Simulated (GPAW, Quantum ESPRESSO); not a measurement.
# O K-edge XANES of CrCuO2 (R-3m)

What does one-electron theory with a core hole give for the O K edge of CrCuO2 (R-3m)?

Main program and level: GPAW 26.7.0; X-ray absorption from dipole matrix elements to empty bands, plane-wave PAW LDA+U.

**1. The starting structure**

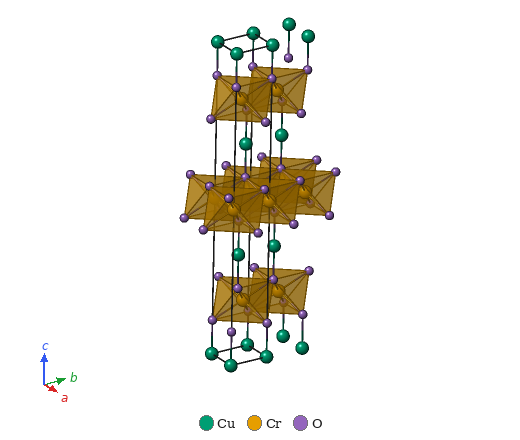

The starting structure, seen slightly off an axis (copper teal, chromium orange, oxygen purple). 1×2×1 cells are drawn. This picture shows the conventional cell, with its axes. Some periodic images of atoms are drawn too.

As a file:

```
Cu Cr O
1.0
     1.48670    0.85835    5.70000
    -1.48670    0.85835    5.70000
     0.00000   -1.71669    5.70000
Cu Cr O
1 1 2
Cartesian
  0.0000 0.0000 0.0000
  0.0000 0.0000 8.5500
  0.0000 0.0000 15.2546
  0.0000 0.0000 1.8454
```

**2. Ground state of the crystal**

The ground state comes first: it tells whether the system has a gap, which decides how the excited electron is treated.

scf.py

```python
import numpy as np
from ase import Atoms
from ase.parallel import parprint, paropen
from gpaw import GPAW, PW, FermiDirac, Mixer, MixerDif, setup_paths
from gpaw.test import gen
setup_paths.insert(0, '.')
gen('O', name='nch1s', xcname='LDA', corehole=(1, 0, 0), write_xml=True)
from gpaw.mpi import world
world.barrier()

atoms = Atoms('CuCrO2',
    cell=[[1.4867, 0.85834665, 5.7],
     [-1.4867, 0.85834665, 5.7],
     [0, -1.71669329, 5.7]],
    scaled_positions=[[0, 0, 0],
     [0.5, 0.5, 0.5],
     [0.89208, 0.89208, 0.89208],
     [0.10792, 0.10792, 0.10792]],
    magmoms=[1.0, -3.0, 0.0, 0.0],
    pbc=True)
atoms.calc = calc = GPAW(legacy_gpaw=True, mode=PW(500, force_complex_dtype=True), xc='LDA', setups={'Cr': ':d,3', 'Cu': ':d,5', 2: 'nch1s'},
    kpts={'size': (10, 10, 10), 'gamma': True}, occupations=FermiDirac(0.05),
    charge=0, mixer=MixerDif(0.05, 8, 50), maxiter=150,
    convergence={'density': 0.0001, 'eigenstates': 1e-6}, txt='scf.txt')
energy = atoms.get_potential_energy() + calc.get_reference_energy()
ef = calc.get_fermi_level()
out = dict(energy=energy, fermi=ef, forces=atoms.get_forces().tolist(), magmoms=atoms.get_magnetic_moments().tolist())
parprint(f'all-electron energy {energy:.4f} eV, Fermi level {ef:.4f} eV')
ev = np.array([[calc.get_eigenvalues(k, s) for k in range(len(calc.get_ibz_k_points()))] for s in range(calc.get_number_of_spins())])
out['homo'], out['lumo'], out['counts'] = ev[ev < ef].max(), ev[ev > ef].min(), sorted(set((ev < ef).sum((0, 2)).tolist()))
out['filled'] = (ev[:, 0] < ef).sum(1).tolist()
import json
with paropen('out.json', 'w') as f:
    json.dump(out, f)
```

On the command line:

```console
OMP_NUM_THREADS=1 mpirun -n 4 gpaw python scf.py
```

Numbers of over 12 decimals in the logs are rounded to 6 here.

Output:

```text
Input parameters:
  convergence: {density: 0.0001,
                eigenstates: 1e-06}
  kpts: {gamma: True,
         size: (10, 10, 10)}
  maxiter: 150
  mixer: {backend: pulay,
          beta: 0.05,
          method: difference,
          nmaxold: 8,
          weight: 50}
  mode: {ecut: 500.0,
         force_complex_dtype: True,
         name: pw}
  occupations: {fixmagmom: False,
                name: fermi-dirac,
                width: 0.05}
  setups: {2: nch1s,
           Cr: :d,3,
           Cu: :d,5}

Initialize ...

[... PAW data sets ...]

Reference energy: -77533.596546  # eV

Spin-polarized calculation.
Initial magnetic moment: -2.000000

[... convergence settings ...]
Symmetries present (total): 2
  [... symmetry matrices ...]

1000 k-points: 10 x 10 x 10 Monkhorst-Pack grid + [1/20,1/20,1/20]
282 k-points in the irreducible part of the Brillouin zone
       k-points in crystal coordinates                weights
   0:     0.00000000    0.00000000    0.00000000          1/1000
   1:     0.00000000    0.00000000    0.10000000          2/1000
   2:     0.00000000    0.00000000    0.20000000          2/1000
   3:     0.00000000    0.00000000    0.30000000          2/1000
   4:     0.00000000    0.00000000    0.40000000          2/1000
   5:     0.00000000    0.00000000    0.50000000          1/1000
   6:     0.10000000   -0.10000000    0.00000000          2/1000
   7:     0.10000000   -0.10000000    0.10000000          4/1000
   8:     0.10000000   -0.10000000    0.20000000          4/1000
   9:     0.10000000   -0.10000000    0.30000000          4/1000
          ...
 281:     0.50000000    0.50000000    0.50000000          1/1000

Wave functions: Plane wave expansion
  Cutoff energy: 500.000 eV
  Number of coefficients (min, max): 1094, 1140
  Pulay-stress correction: 0.000000 eV/Ang^3 (de/decut=0.000000)
  Using FFTW library
  Wavefunction extrapolation:
    Improved wavefunction reuse through dual PAW basis

Occupation numbers: Fermi-Dirac:
  width: 0.0500  # eV

Eigensolver
   Davidson(niter=2)

Densities:
  Coarse grid: 32*32*32 grid
  Fine grid: 64*64*64 grid
  Total Charge: 0.000000

Density mixing:
  Method: difference
  Backend: pulay
  Linear mixing parameter: 0.05
  old densities: 8
  Width of damping distribution: 1.1
  Damping of long wavelength oscillations: 50

[... Hamiltonian set-up ...]
Number of atoms: 4
Number of atomic orbitals: 26
Number of bands in calculation: 23
Number of valence electrons: 29
Bands to converge: occupied

... initialized

Initializing position-dependent things.

Density initialized from atomic densities
Creating initial wave functions:
  23 bands from LCAO basis set

       O

       Cr

       O

       Cu

Atomic positions and initial magnetic moments

Positions:
   0 Cu     0.000000    0.000000    0.000000    ( 0.0000,  0.0000,  1.0000)
   1 Cr     0.000000    0.000000    8.550000    ( 0.0000,  0.0000, -3.0000)
   2 O      0.000000    0.000000   15.254568    ( 0.0000,  0.0000,  0.0000)
   3 O     -0.000000    0.000000    1.845432    ( 0.0000,  0.0000,  0.0000)

Unit cell:
           periodic     x           y           z      points  spacing
  1. axis:    yes    1.486700    0.858347    5.700000    32     0.0796
  2. axis:    yes   -1.486700    0.858347    5.700000    32     0.0796
  3. axis:    yes    0.000000   -1.716693    5.700000    32     0.0796

  Lengths:   5.952901   5.952901   5.952901
  Angles:   28.924700  28.924700  28.924700

Effective grid spacing dv^(1/3) = 0.1100

iter:   1   -31.348631                   -1.9946
iter:   2   -31.202968   -0.96  -1.10    -2.8318
iter:   3   -31.024684   -1.42  -1.14    -2.9814
iter:   4   -30.421668   -0.88  -1.20    -3.0044
iter:   5   -30.795785   -1.55  -1.56    -3.0012
iter:   6   -30.641250   -2.79  -1.37    -3.0008
iter:   7   -30.510457   -1.18  -1.50    -2.9999
iter:   8   -30.473864   -2.49  -2.03    -3.0001
iter:   9   -30.459827   -3.18  -2.20    -3.0000
iter:  10   -30.456442   -3.24  -2.65    -3.0000
iter:  11   -30.458014c  -3.67  -2.89    -3.0000
iter:  12   -30.457080c  -3.79  -2.89    -3.0000
iter:  13   -30.457294c  -4.43  -3.33    -3.0000
iter:  14   -30.457275c  -4.88  -3.67    -3.0000
iter:  15   -30.457287c  -5.13  -3.79    -3.0000
iter:  16   -30.457293c  -5.53  -3.86    -3.0000
iter:  17   -30.457272c  -5.74  -3.86    -3.0000
iter:  18   -30.457254c  -5.80  -3.94    -3.0000
iter:  19   -30.457251c  -6.19c -4.39c   -3.0000

Converged after 19 iterations.

Dipole moment: (-0.000000, 0.000000, -0.000000) |e|*Ang

Total magnetic moment: (0.000000, 0.000000, -3.000000)
Local magnetic moments:
   0 Cu ( 0.000000,  0.000000, -0.011538)
   1 Cr ( 0.000000,  0.000000, -2.845843)
   2 O  ( 0.000000,  0.000000,  0.021826)
   3 O  ( 0.000000,  0.000000,  0.021826)

Energy contributions relative to reference atoms: (reference = -77533.596546)

Kinetic:        +18.706496
Potential:      -22.984270
External:        +0.000000
XC:             -26.333054
Entropy (-ST):   -0.000000
Local:           +0.153576
SIC:             +0.000000
--------------------------
Free energy:    -30.457251
Extrapolated:   -30.457251

Spin contamination: 0.080741 electrons
Showing only first 2 kpts
                      Up                     Down
 Kpt  Band  Eigenvalues  Occupancy  Eigenvalues  Occupancy
  0    12      3.63912    1.00000      3.63801    1.00000
  0    13      7.91908    0.00000      3.63806    1.00000
  0    14      9.13426    0.00000      3.63863    1.00000
  0    15      9.13441    0.00000      3.76420    1.00000

  1    12      3.69397    1.00000      3.37757    1.00000
  1    13      8.06394    0.00000      3.78255    1.00000
  1    14      9.11321    0.00000      3.95733    1.00000
  1    15      9.29910    0.00000      4.12804    1.00000

Fermi level: 6.52392

Gap: 1.978 eV
Transition (v -> c):
  (s=1, k=248, n=15, [0.50, 0.20, -0.20]) -> (s=1, k=198, n=16, [0.40, 0.10, 0.40])
Direct/indirect transitions are different
Direct gap: 2.683 eV
Transition at: (s=1, k=245, n=15, [0.50, 0.10, 0.50])

Forces in eV/Ang:
  0 Cu    0.00000   -0.00000    0.00000
  1 Cr    0.00000    0.00000   -0.00000
  2 O     0.00000   -0.00406    0.13340
  3 O     0.00000    0.00406   -0.13340
Scalar-relativistic atomic LDA calculation for O (Oxygen, Z=8)
Core hole in 1s state (1s occupation: 2.0)
300 radial gridpoints.
|------------------------------------------------|
|------------------------------------------------|
[... the atom generator's iteration count ...]

Energy contributions:
-------------------------
Kinetic:      +74.266897
XC:            -7.772280
Potential:   -141.018865
-------------------------
Total:        -74.524248

state      eigenvalue         ekin         rmax
-----------------------------------------------
1s^2.0 :   -18.772897    28.821965        0.130
2s^2.0 :    -0.872866     3.204810        0.874
2p^4.0 :    -0.337925     2.553337        0.813
-----------------------------------------------
(units: Bohr and Hartree)

Generating PAW setup
Kinetic energy of the core from tauc = 57.689706
Cutoffs:
rc(s)=1.300
rc(p)=1.130
rc(d)=1.170
rc(vbar)=1.300
rc(comp)=1.260
rc(nct)=1.300

Kinetic energy of the core states: 57.643930
Charge: 0.0
Core electrons: 2.0
Valence electrons: 6.0
Pseudo-core charge: 0.000776
Shape function alpha=6.299
Pseudo-electron charge 5.666261
state    eigenvalue         norm
--------------------------------
2s(2) :    -0.872866     1.079797
*s    :     0.127134
2p(4) :    -0.337925     0.876472
*p    :     0.662075
*d    :     0.000000
--------------------------------

Diagonalizing with gridspacing h=0.050

state   all-electron     PAW
-------------------------------
2s:      -0.872866    -0.873954
2p:      -0.337925    -0.341740
*d:                    0.050276
*f:                    0.077289
-------------------------------
all-electron energy -77564.0538 eV, Fermi level 6.5239 eV
```

Wall time 2.7 min (4 MPI ranks of Arm Neoverse V2, shared host); peak memory 0.5 GiB; 11 min of CPU time.

The mesh shows a gap of 1.98 eV, so the hole is first treated in a charged cell, without the excited electron.

Site moments (μB): -0.01, -2.85, 0.02, 0.02.

**3. Reference energy of the supercell**

The photon energy needs a difference of total energies, so the cell and mesh of the coming hole run are first run without a hole.

Changes to scf.py since step 2:

```diff
@@ -10,14 +10,26 @@
 
-atoms = Atoms('CuCrO2',
-    cell=[[1.4867, 0.85834665, 5.7],
-     [-1.4867, 0.85834665, 5.7],
-     [0, -1.71669329, 5.7]],
+atoms = Atoms('Cu4Cr4O8',
+    cell=[[-2.9734, 5.15007987, 0],
+     [-2.9734, -5.15007987, 0],
+     [0, 3.43338658, 5.7]],
     scaled_positions=[[0, 0, 0],
+     [0, 0.5, 0],
+     [0.5, 0.5, 0],
+     [0.5, 0, 0],
      [0.5, 0.5, 0.5],
-     [0.89208, 0.89208, 0.89208],
-     [0.10792, 0.10792, 0.10792]],
-    magmoms=[1.0, -3.0, 0.0, 0.0],
+     [0.5, 0, 0.5],
+     [0, 0, 0.5],
+     [0, 0.5, 0.5],
+     [0.10792, 0.89208, 0.67624],
+     [0.10792, 0.39208, 0.67624],
+     [0.60792, 0.39208, 0.67624],
+     [0.60792, 0.89208, 0.67624],
+     [0.89208, 0.10792, 0.32376],
+     [0.89208, 0.60792, 0.32376],
+     [0.39208, 0.60792, 0.32376],
+     [0.39208, 0.10792, 0.32376]],
+    magmoms=[1.0, 1.0, 1.0, 1.0, -3.0, -3.0, -3.0, -3.0, 0.0, 0.0, 0.0, 0.0, 0.0, 0.0, 0.0, 0.0],
     pbc=True)
-atoms.calc = calc = GPAW(legacy_gpaw=True, mode=PW(500, force_complex_dtype=True), xc='LDA', setups={'Cr': ':d,3', 'Cu': ':d,5', 2: 'nch1s'},
-    kpts={'size': (10, 10, 10), 'gamma': True}, occupations=FermiDirac(0.05),
+atoms.calc = calc = GPAW(legacy_gpaw=True, mode=PW(500, force_complex_dtype=True), xc='LDA', setups={'Cr': ':d,3', 'Cu': ':d,5', 8: 'nch1s'},
+    kpts={'size': (3, 3, 3), 'gamma': True}, occupations=FermiDirac(0.02),
     charge=0, mixer=MixerDif(0.05, 8, 50), maxiter=150,
```

Output:

```text
Input parameters:
  convergence: {density: 0.0001,
                eigenstates: 1e-06}
  kpts: {gamma: True,
         size: (3, 3, 3)}
  maxiter: 150
  mixer: {backend: pulay,
          beta: 0.05,
          method: difference,
          nmaxold: 8,
          weight: 50}
  mode: {ecut: 500.0,
         force_complex_dtype: True,
         name: pw}
  occupations: {fixmagmom: False,
                name: fermi-dirac,
[...]
2s(2) :    -0.872866     1.079797
*s    :     0.127134
2p(4) :    -0.337925     0.876472
*p    :     0.662075
*d    :     0.000000
--------------------------------

Diagonalizing with gridspacing h=0.050

state   all-electron     PAW
-------------------------------
2s:      -0.872866    -0.873954
2p:      -0.337925    -0.341740
*d:                    0.050276
*f:                    0.077289
-------------------------------
all-electron energy -310256.2173 eV, Fermi level 6.0620 eV
[key lines of the parts left out:]
Converged after 25 iterations.
Dipole moment: (0.000000, -0.000000, -0.000000) |e|*Ang
Free energy:   -121.831111
Fermi level: 6.06196
```

It took 77 s on 4 MPI ranks; peak memory 0.35 GiB.

Reference energy: -310256.217 eV with the cores included.

(Part 1 of 2 ends here.)

[Banner, clock and machine lines of the logs are left out without a mark of their own.]

[Logs are printed without paths, hosts, clocks, repeated set-up lines and the standing remarks that a program may print on its own settings, such as how far it seeks lower states.]

[Hosts, paths, dates, database ids (printed as entryN), source tags and the programs' standing remarks are cut or masked in the printed files.]

[Lists of maxima count a maximum above −3 eV only where it reaches 4 % of the highest in the window and stands out from its surroundings by 2 % of it (1.5 % where it reaches 55 %); shoulders and weaker maxima are passed over, and of the rest the first, up to two pre-edge ones and the few strongest are named.]

[This study's Quantum ESPRESSO runs used version 7.5.]
